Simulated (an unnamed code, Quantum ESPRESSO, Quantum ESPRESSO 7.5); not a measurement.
**Pb: work function by face**

Which face of Pb holds its electrons most tightly, and does packing explain the order?

Main program and level: Quantum ESPRESSO 7.5; plane-wave DFT, PBE, GBRV ultrasoft pseudopotentials (geometry and cross-check by the unnamed code with PAW datasets; geometry under PBE).

**What experiment says.**

“Anisotropic work function of elemental crystals” (2019, arxiv:1902.07811) quotes from earlier work for Pb (polycrystalline sample, no single face): work function, loosely compared (polycrystalline sample, no single face) 4.25 eV.

### 1. The structure

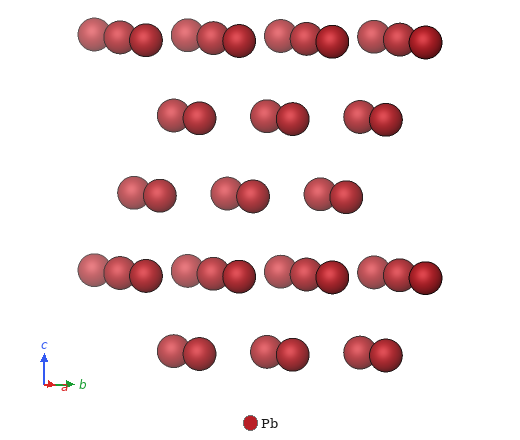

Start, viewed from the side, with the c axis up; lead red. 2×3×1 cells are drawn. Some periodic images of atoms are drawn too.

The cell holds 5 atoms: 5 Pb. Cell: a = 3.500 Å, b = 3.500 Å, c = 27.432 Å, α = 90.0°, β = 90.0°, γ = 60.0°. It derives from Pb. Vacuum lies along c.

### 2. Relaxation with the unnamed code of (111)

A relaxation in the unnamed code fixes the structure of this slab for the runs on it.

input.yaml

```yaml
crystal:
  lattice:
    - [3.5001785669, 0.0, 0.0]
    - [1.7500892834, 3.0312435567, 0.0]
    - [0.0, 0.0, 27.43153533]
  atoms:
    - { symbol: Pb, position: [0.6666666667, 0.6666666667, 0.2916351529] }
    - { symbol: Pb, position: [0.0, 0.0, 0.3958175764] }
    - { symbol: Pb, position: [0.3333333333, 0.3333333333, 0.5] }
    - { symbol: Pb, position: [0.6666666667, 0.6666666667, 0.6041824236] }
    - { symbol: Pb, position: [0.0, 0.0, 0.7083648471] }
kpoints:
  mp_grid: { grid: [12, 12, 1] }
hamiltonian:
  xc: pbe
scf:
  occupations: { method: fermi_dirac, width: 0.1 }
  convergence: { dr2_threshold: 1.0e-08 }
efield:
  axis: 3
  dipole_correction: true
  ramp_position: 0.97
  ramp_width: 0.04
relax:
  f_tol: 0.01
  constraints: [{ sites: [2] }]
output:
  write_potential: true
  write_density: true
  volumetric_format: npy
```

Command:

```bash
dft run input.yaml --threads 4 --pin off --max-ram 8192MiB --backend cpu --events-out ev --progress --plain --runs-dir out
```

Numbers of over 12 decimals in the logs are rounded to 6 here.

Output:

```text
Engine: dft, aarch64-unknown-linux-gnu
Pseudopotentials: kind: paw
Pseudopotential: Pb, paw, valence charge 14, recommended cutoff 420 eV (normal), Pb.paw
Functional definition: PBE
  parameter kappa = 0.804
  parameter beta = 0.066725
  exchange = pbe_x(kappa = kappa, mu = beta*pi^2/3)
  correlation = pbe_c(beta = beta)
Crystal: 5 atoms, lattice volume = 291.046 Å³
Basis set: ecut = 420 eV, 5689 PW (Γ), exchange–correlation on 48×48×384 points (8 copies of the dense FFT grid, shifted against one another)
Bands: 42, of which v1, the nominal top of the filled ones, is band 35 counted from 1 (34 counted from 0)
Symmetry: 6 space group operations
k-points: 19 of 144 (time reversal used)
Non-local potential: Pb, projectors of the file, l = 0: 2, l = 1: 2, l = 2: 2, l = 3: 2
PAW form: soft (Blöchl's): semilocal exchange-correlation on the pseudo side does not see the compensation charge
PAW one-centre angular grid: Pb, 590 points (default); XC on 64 Gauss nodes
Initial density: superposition of atomic densities (neutral atoms: chi_scale 0, normalization atom), corrected by the library's trained network
Initial wavefunctions: pseudopotential atomic-orbital guess
Functional: x = pbe(κ = 0.804, μ = 0.219515), c = pbe(β = 0.066725)
SCF iter   1: F=—  HF=-59531.679810 eV  |F-HF|=—  |Δ(HF+E_count)|=         —  Δρ=9.83e-4  dr2=6.94e-2  ethr=1.77e-3  p=0.001 e·Å  D=5.14e-4 V/Å  ΔV_dip=-0.01 eV  dr2_dipole=2.74e-4  V_vac-E_F(+/−)=3.65/3.66 eV  ⟨swp⟩=8.5  Hψ=3516  notcnv=0
efield: sawtooth ramp at fractional position 0.9700 (set: `efield.ramp_position`, or a place that a band, a saddle search or an elastic batch's reference lends), width 0.0400; the density the first Hamiltonian is built on has a dipole p = 0.001 e·Å; the dipole correction subtracts the counter field D = 5.14e-4 V/Å, which shifts the + side's vacuum level by -0.01 eV against the − side's; the planar-averaged density in the ramp window peaks in size at 3.2e-5 e/Å³
preconditioner: auto → LDOS  [metal: Δε(μ)=0.051 eV  Ē_g=15.809 eV  σ=0.100 eV  W_gap=0.13  n_scr=48 (ndim 8)  ℏωp=18.2 eV  f_vac=0.440  D(μ)=3.30/eV (n_scr^D=12)  β→1.0]
SCF iter   2: F=—  HF=-59531.678823 eV  |F-HF|=—  |Δ(HF+E_count)|=   9.87e-4  Δρ=4.33e-4  dr2=1.13e-3  ethr=9.91e-5  p=0.000 e·Å  D=1.38e-4 V/Å  ΔV_dip=-0.00 eV  dr2_dipole=3.92e-6  V_vac-E_F(+/−)=3.67/3.68 eV  ⟨swp⟩=2.1  Hψ=1076  notcnv=0  defer=5
SCF iter   3: F=—  HF=-59531.678854 eV  |F-HF|=—  |Δ(HF+E_count)|=   3.17e-5  Δρ=3.49e-4  dr2=1.17e-3  ethr=1.61e-6  p=0.000 e·Å  D=5.21e-5 V/Å  ΔV_dip=-0.00 eV  dr2_dipole=7.94e-7  V_vac-E_F(+/−)=3.69/3.69 eV  ⟨swp⟩=2.3  Hψ=1482  notcnv=0  defer=5
SCF iter   4: F=—  HF=-59531.678700 eV  |F-HF|=—  |Δ(HF+E_count)|=   1.55e-4  Δρ=5.92e-5  dr2=1.51e-5  ethr=1.61e-6  p=0.000 e·Å  D=2.50e-5 V/Å  ΔV_dip=-0.00 eV  dr2_dipole=1.24e-8  V_vac-E_F(+/−)=3.69/3.69 eV  ⟨swp⟩=2.5  Hψ=1363  notcnv=0  defer=5
SCF iter   5: F=—  HF=-59531.678674 eV  |F-HF|=—  |Δ(HF+E_count)|=   2.60e-5  Δρ=2.02e-5  dr2=1.47e-6  ethr=2.15e-8  p=0.000 e·Å  D=1.29e-5 V/Å  ΔV_dip=-0.00 eV  dr2_dipole=1.70e-9  V_vac-E_F(+/−)=3.69/3.69 eV  ⟨swp⟩=2.1  Hψ=1469  notcnv=0  defer=5
SCF iter   6: F=—  HF=-59531.678793 eV  |F-HF|=—  |Δ(HF+E_count)|=   1.19e-4  Δρ=2.99e-6  dr2=7.25e-8  ethr=2.10e-9  p=0.000 e·Å  D=7.48e-6 V/Å  ΔV_dip=-0.00 eV  dr2_dipole=5.77e-10  V_vac-E_F(+/−)=3.69/3.69 eV  ⟨swp⟩=2.0  Hψ=1472  notcnv=0  defer=5
SCF iter   7: F=-59531.678793 eV  HF=-59531.678793 eV  |F-HF|=5.82e-10  |Δ(HF+E_count)|=   2.14e-8  Δρ=1.35e-6  dr2=6.57e-9  ethr=1.43e-11  p=0.000 e·Å  D=3.57e-6 V/Å  ΔV_dip=-0.00 eV  dr2_dipole=6.01e-11  V_vac-E_F(+/−)=3.69/3.69 eV  ⟨swp⟩=10.1  Hψ=5915  notcnv=0
SCF 1 converged in 7 iterations: F = -59531.678793 eV  dr2 = 6.57e-9
  greatest PAW one-centre occupation: 0.979 electrons in one spin orbital (limit 2), on the Pb atom at site 0 (counted from 0), in its partial waves of l = 2
relax step   1: F+E_penalty+E_count = -59531.67879291 eV  Δ(F+E_penalty+E_count) = +0.000e0 eV  max|allowed force component| = 2.186e-1 eV/Å  Δτ_max = 0.0000 Å  (7 SCF iters, accepted)
Initial density: handed on by an earlier stage of this run
Initial wavefunctions: those handed on with the density
iter 1 solved again at ethr=6.84e-5 eV; its pass at ethr=3.10e-3 eV (dr2=4.79e-2 eV) is discarded
SCF iter   1: F=—  HF=-59531.708723 eV  |F-HF|=—  |Δ(HF+E_count)|=         —  Δρ=1.55e-3  dr2=4.76e-2  ethr=6.84e-5  p=0.000 e·Å  D=3.53e-6 V/Å  ΔV_dip=-0.00 eV  dr2_dipole=5.80e-11  V_vac-E_F(+/−)=3.70/3.70 eV  ⟨swp⟩=1.1  Hψ=3254  notcnv=0  defer=5
efield: sawtooth ramp at fractional position 0.9700 (set: `efield.ramp_position`, or a place that a band, a saddle search or an elastic batch's reference lends), width 0.0400; the density the first Hamiltonian is built on has a dipole p = 0.000 e·Å; the dipole correction subtracts the counter field D = 3.53e-6 V/Å, which shifts the + side's vacuum level by -0.00 eV against the − side's; the planar-averaged density in the ramp window peaks in size at 8.3e-7 e/Å³
preconditioner: auto → LDOS  [metal: Δε(μ)=0.018 eV  Ē_g=15.772 eV  σ=0.100 eV  W_gap=0.04  n_scr=48 (ndim 8)  ℏωp=18.2 eV  f_vac=0.433  D(μ)=3.25/eV (n_scr^D=12)  β→1.0]
SCF iter   2: F=—  HF=-59531.706258 eV  |F-HF|=—  |Δ(HF+E_count)|=   2.46e-3  Δρ=4.93e-4  dr2=7.25e-3  ethr=6.79e-5  p=-0.000 e·Å  D=-2.54e-6 V/Å  ΔV_dip=0.00 eV  dr2_dipole=3.83e-8  V_vac-E_F(+/−)=3.73/3.73 eV  ⟨swp⟩=1.3  Hψ=800  notcnv=0  defer=5
SCF iter   3: F=—  HF=-59531.706315 eV  |F-HF|=—  |Δ(HF+E_count)|=   5.65e-5  Δρ=5.04e-4  dr2=1.39e-3  ethr=1.04e-5  p=0.000 e·Å  D=4.22e-8 V/Å  ΔV_dip=-0.00 eV  dr2_dipole=6.08e-10  V_vac-E_F(+/−)=3.74/3.74 eV  ⟨swp⟩=2.8  Hψ=1577  notcnv=0  defer=5
SCF iter   4: F=—  HF=-59531.705972 eV  |F-HF|=—  |Δ(HF+E_count)|=   3.43e-4  Δρ=7.84e-5  dr2=4.34e-5  ethr=1.99e-6  p=0.000 e·Å  D=2.53e-8 V/Å  ΔV_dip=-0.00 eV  dr2_dipole=7.28e-10  V_vac-E_F(+/−)=3.74/3.74 eV  ⟨swp⟩=2.0  Hψ=1462  notcnv=0  defer=5
SCF iter   5: F=—  HF=-59531.705942 eV  |F-HF|=—  |Δ(HF+E_count)|=   3.01e-5  Δρ=1.72e-5  dr2=1.85e-6  ethr=6.20e-8  p=0.000 e·Å  D=4.72e-7 V/Å  ΔV_dip=-0.00 eV  dr2_dipole=2.11e-11  V_vac-E_F(+/−)=3.74/3.74 eV  ⟨swp⟩=2.2  Hψ=1365  notcnv=0  defer=5
SCF iter   6: F=—  HF=-59531.706062 eV  |F-HF|=—  |Δ(HF+E_count)|=   1.20e-4  Δρ=5.03e-6  dr2=2.26e-7  ethr=2.64e-9  p=0.000 e·Å  D=5.99e-7 V/Å  ΔV_dip=-0.00 eV  dr2_dipole=1.13e-12  V_vac-E_F(+/−)=3.74/3.74 eV  ⟨swp⟩=3.0  Hψ=1519  notcnv=0  defer=6
SCF iter   7: F=—  HF=-59531.706062 eV  |F-HF|=—  |Δ(HF+E_count)|=   2.47e-9  Δρ=1.14e-6  dr2=1.59e-8  ethr=3.23e-10  p=0.000 e·Å  D=6.36e-7 V/Å  ΔV_dip=-0.00 eV  dr2_dipole=9.35e-14  V_vac-E_F(+/−)=3.74/3.74 eV  ⟨swp⟩=3.0  Hψ=1600  notcnv=0  defer=6
SCF iter   8: F=-59531.706062 eV  HF=-59531.706062 eV  |F-HF|=3.00e-9  |Δ(HF+E_count)|=   1.62e-9  Δρ=7.07e-7  dr2=3.89e-9  ethr=1.43e-11  p=0.000 e·Å  D=6.61e-7 V/Å  ΔV_dip=-0.00 eV  dr2_dipole=8.64e-13  V_vac-E_F(+/−)=3.74/3.74 eV  ⟨swp⟩=9.1  Hψ=5283  notcnv=0
SCF 2 converged in 8 iterations: F = -59531.706062 eV  dr2 = 3.89e-9
relax step   2: F+E_penalty+E_count = -59531.70606229 eV  Δ(F+E_penalty+E_count) = -2.727e-2 eV  max|allowed force component| = 2.844e-2 eV/Å  Δτ_max = 0.1270 Å  (8 SCF iters, accepted)
SCF iter   1: F=—  HF=-59531.706867 eV  |F-HF|=—  |Δ(HF+E_count)|=         —  Δρ=3.15e-4  dr2=1.58e-3  ethr=2.80e-5  p=0.000 e·Å  D=6.24e-7 V/Å  ΔV_dip=-0.00 eV  dr2_dipole=1.34e-13  V_vac-E_F(+/−)=3.75/3.75 eV  ⟨swp⟩=4.3  Hψ=1985  notcnv=0  defer=5
efield: sawtooth ramp at fractional position 0.9700 (set: `efield.ramp_position`, or a place that a band, a saddle search or an elastic batch's reference lends), width 0.0400; the density the first Hamiltonian is built on has a dipole p = 0.000 e·Å; the dipole correction subtracts the counter field D = 6.24e-7 V/Å, which shifts the + side's vacuum level by -0.00 eV against the − side's; the planar-averaged density in the ramp window peaks in size at 9.7e-7 e/Å³
preconditioner: auto → LDOS  [metal: Δε(μ)=0.029 eV  Ē_g=15.777 eV  σ=0.100 eV  W_gap=0.07  n_scr=48 (ndim 8)  ℏωp=18.2 eV  f_vac=0.431  D(μ)=3.20/eV (n_scr^D=12)  β→1.0]
SCF iter   2: F=—  HF=-59531.706786 eV  |F-HF|=—  |Δ(HF+E_count)|=   8.12e-5  Δρ=9.63e-5  dr2=2.39e-4  ethr=2.26e-6  p=-0.000 e·Å  D=-1.79e-7 V/Å  ΔV_dip=0.00 eV  dr2_dipole=1.61e-9  V_vac-E_F(+/−)=3.75/3.75 eV  ⟨swp⟩=1.3  Hψ=959  notcnv=0  defer=5
SCF iter   3: F=—  HF=-59531.706794 eV  |F-HF|=—  |Δ(HF+E_count)|=   8.23e-6  Δρ=9.54e-5  dr2=5.08e-5  ethr=3.41e-7  p=0.000 e·Å  D=4.09e-7 V/Å  ΔV_dip=-0.00 eV  dr2_dipole=1.77e-11  V_vac-E_F(+/−)=3.75/3.75 eV  ⟨swp⟩=2.4  Hψ=1429  notcnv=0  defer=5
SCF iter   4: F=—  HF=-59531.706761 eV  |F-HF|=—  |Δ(HF+E_count)|=   3.39e-5  Δρ=1.46e-5  dr2=1.97e-6  ethr=7.26e-8  p=0.000 e·Å  D=4.36e-7 V/Å  ΔV_dip=-0.00 eV  dr2_dipole=2.84e-11  V_vac-E_F(+/−)=3.75/3.75 eV  ⟨swp⟩=2.1  Hψ=1434  notcnv=0  defer=5
SCF iter   5: F=—  HF=-59531.706869 eV  |F-HF|=—  |Δ(HF+E_count)|=   1.09e-4  Δρ=3.34e-6  dr2=7.60e-8  ethr=2.81e-9  p=0.000 e·Å  D=5.49e-7 V/Å  ΔV_dip=-0.00 eV  dr2_dipole=2.99e-13  V_vac-E_F(+/−)=3.75/3.75 eV  ⟨swp⟩=2.5  Hψ=1421  notcnv=0  defer=5
SCF iter   6: F=-59531.706869 eV  HF=-59531.706869 eV  |F-HF|=8.22e-10  |Δ(HF+E_count)|=   1.30e-8  Δρ=9.62e-7  dr2=6.86e-9  ethr=1.43e-11  p=0.000 e·Å  D=6.00e-7 V/Å  ΔV_dip=-0.00 eV  dr2_dipole=7.54e-14  V_vac-E_F(+/−)=3.75/3.75 eV  ⟨swp⟩=9.3  Hψ=5683  notcnv=0
SCF 3 converged in 6 iterations: F = -59531.706869 eV  dr2 = 6.86e-9
relax step   3: F+E_penalty+E_count = -59531.70686915 eV  Δ(F+E_penalty+E_count) = -8.069e-4 eV  max|allowed force component| = 3.627e-3 eV/Å  Δτ_max = 0.0236 Å  (6 SCF iters, accepted)
NSCF: frozen V_eff on 19 k-points
the band table was solved once a step of the walk had ended and its energy, with any forces and stress, was formed, with the checks that follow a solve (3813 applications of the Hamiltonian). They found nothing against the state; the energy, forces and stress were not computed again (output.eigenvalues in the input reference)
WARN: The output density's exchange-correlation potential varies sharply where the density is thin. Do not read a vacuum level from v_tot or v_xc, or from such a field of the output density. On a cell that repeats whose density bears no net charge and no dipole along the vacuum's axis use v_es (v_loc + v_h of the components); under efield.dipole_correction with no amplitude use v_es + v_field, which holds any externa [...]
SCF converged after 6 iterations
Free energy (F): -59531.706869 eV
Harris-Foulkes:  -59531.706869 eV  (|F-HF|=8.22e-10)
Internal energy: -59531.601859 eV  (E = F + TS)
E sigma→0 (E₀):  -59531.654364 eV
Entropy (-TS):   -0.105010 eV (-21.002 meV/atom)
Fermi energy:    3.953760 eV
Dipole field:    D = 0.000001 V/Å  (p = 0.000001 e·Å, saw-weighted, corrected)
Work function:   Φ+ = 3.7541 eV   Φ− = 3.7541 eV
Levels:          The Fermi level and band energies are counted from a zero that moves with the ramp; work functions are not
--- Per-component energies (eV) ---
  E_band       = -674.911960
  E_kinetic    = 1442.206432
  E_local      = -47809.280387  (includes V_loc(G=0)·N_el)
  E_nonlocal   = 1747.559988
  E_hartree    = 23139.033012
  E_xc         = -1102.480493
  E_vxc        = -660.473878  (∫ρ·V_xc dr)
  E_paw        = -52027.355205  (= ΣΔE_a)
  E_vpaw       = -1673.001917  (= ΣTr[D̂ρ^β])
  E_aug_tail   = 0.000240  (compensation charges beyond the density's cutoff)
  E_efield     = 0.000000  (sawtooth field / dipole correction)
  E_vefield    = -0.000017  (∫n·V_field dr)
  E_ewald      = 15078.714552
  E_smearing   = -0.105010  (= −TS)
  E_closure    = 0.000000  (closes the sum)
  Σ components = -59531.706869   (vs F -59531.706869, Δ=0.00e0)
--- Forces (eV/Å), atoms counted from 1 ---
  atom   1  Pb     0.00000000     0.00000000    -0.00145966
  atom   2  Pb     0.00000000    -0.00000000    -0.00362708
  atom   3  Pb     0.00000000    -0.00000000     0.00000041
  atom   4  Pb     0.00000000     0.00000000     0.00362662
  atom   5  Pb    -0.00000000    -0.00000000     0.00145967
  max |Σ_I F_I| component: 4.57e-8 eV/Å
--- Band table (eV; the first three rows and the last of 19) ---
  k-point 0: bands = [... 31 lower, 1.6536, 3.6094, 5.6959, 7.1026, 7.4916, 8.6519, 8.7987, 9.7678, ... 3 higher]
  k-point 1: bands = [... 31 lower, 1.7724, 3.7031, 5.7647, 7.1897, 7.5877, 8.4193, 8.6675, 8.6932, ... 3 higher]
  k-point 2: bands = [... 31 lower, 2.1134, 3.9342, 5.7306, 6.2627, 6.7136, 6.9749, 7.5628, 7.9134, ... 3 higher]
  k-point 18: bands = [... 31 lower, 1.7233, 1.7233, 1.9404, 2.3990, 2.3990, 3.1246, 3.2558, 3.2558, ... 3 higher]
--- Relaxed structure (3 steps of the walk, 3 accepted, 0 SCFs on fresh bases) ---
  F+E_penalty+E_count = -59531.70686915 eV   max|allowed force component| = 3.627e-3 eV/Å
  atoms:
    - { symbol: Pb, position: [0.666667, 0.666667, 0.287004] }
    - { symbol: Pb, position: [-2.7579300812053568e-18, 0, 0.390328] }
    - { symbol: Pb, position: [0.333333, 0.333333, 0.500000] }
    - { symbol: Pb, position: [0.666667, 0.666667, 0.609672] }
    - { symbol: Pb, position: [2.3262647965690338e-18, 0, 0.712996] }
```

Wall time 25 s (4 threads of Arm Neoverse N1, shared host); peak memory 0.66 GiB; 96 s of CPU time.

Step by step:

| step | energy less that of the first step (eV) | largest force component (eV/Å) |
| --- | --- | --- |
| 1 | 0.0000 | 0.2186 |
| 2 | -0.0273 | 0.0284 |
| 3 | -0.0281 | 0.0036 |

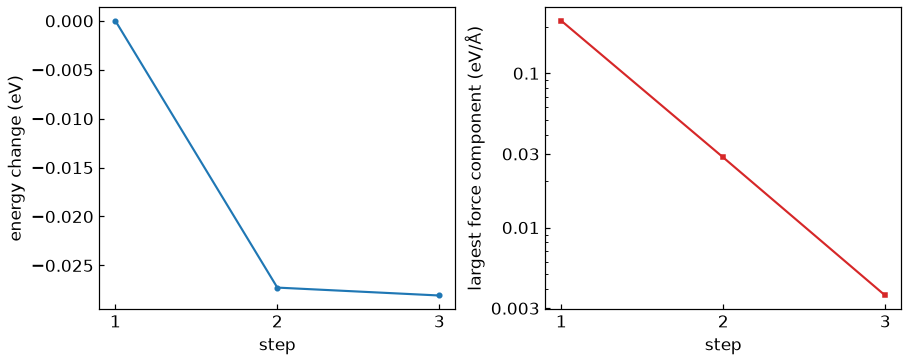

Energy and largest force along the relaxation.

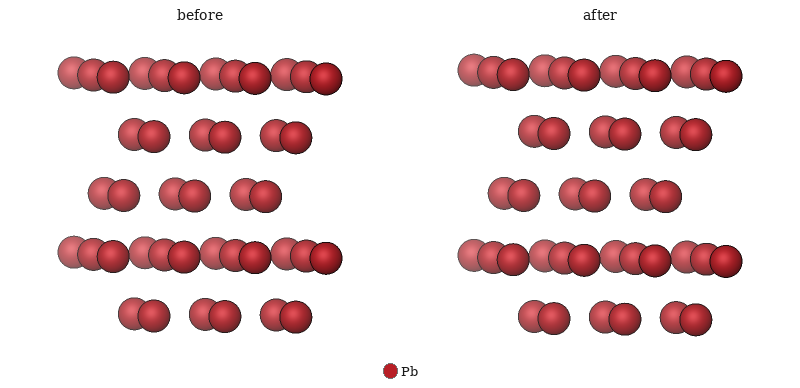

Before and after, at one scale.

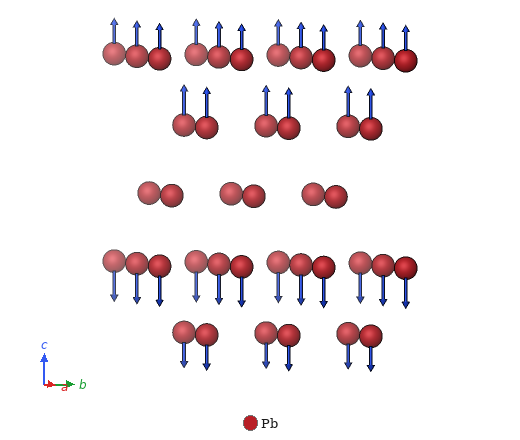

Displacements in the relaxation, exaggerated; the longest in the cell stands for 0.15 Å. 2×3×1 cells are drawn. Some periodic images of atoms are drawn too.

The atoms that moved most (Å):

| atom | dx | dy | dz | length |
| --- | --- | --- | --- | --- |
| Pb4 | 0.000 | 0.000 | 0.151 | 0.151 |
| Pb2 | 0.000 | 0.000 | -0.151 | 0.151 |
| Pb5 | 0.000 | 0.000 | 0.127 | 0.127 |
| Pb1 | 0.000 | 0.000 | -0.127 | 0.127 |

The relaxation lowers the energy by 6 meV an atom. Held were the atoms numbered 3; the forces quoted are those on the free ones.

This step gave:

- free energy: -59531.7069 eV
- energy at zero smearing: -59531.6544 eV
- smearing term TS: 0.1050 eV
- Fermi energy: 3.954 eV
- symmetry operations: 6
- work function of the upper face: 3.754 eV
- work function of the lower face: 3.754 eV
- dipole along the normal: 1.46e-6 e·Å

[end of part 1 of 6]

[Logs are printed without paths, hosts, clocks, repeated set-up lines and the standing remarks that a program may print on its own settings, such as how far it seeks lower states.]

[Hosts, paths, dates, database ids (printed as entryN), source tags and the programs' standing remarks are cut or masked in the printed files.]

[Maps of the electrostatic potential energy from the unnamed code leave out the sawtooth potential of an applied field or a dipole correction, so their vacuum need not be flat; planar profiles and work functions include it.]
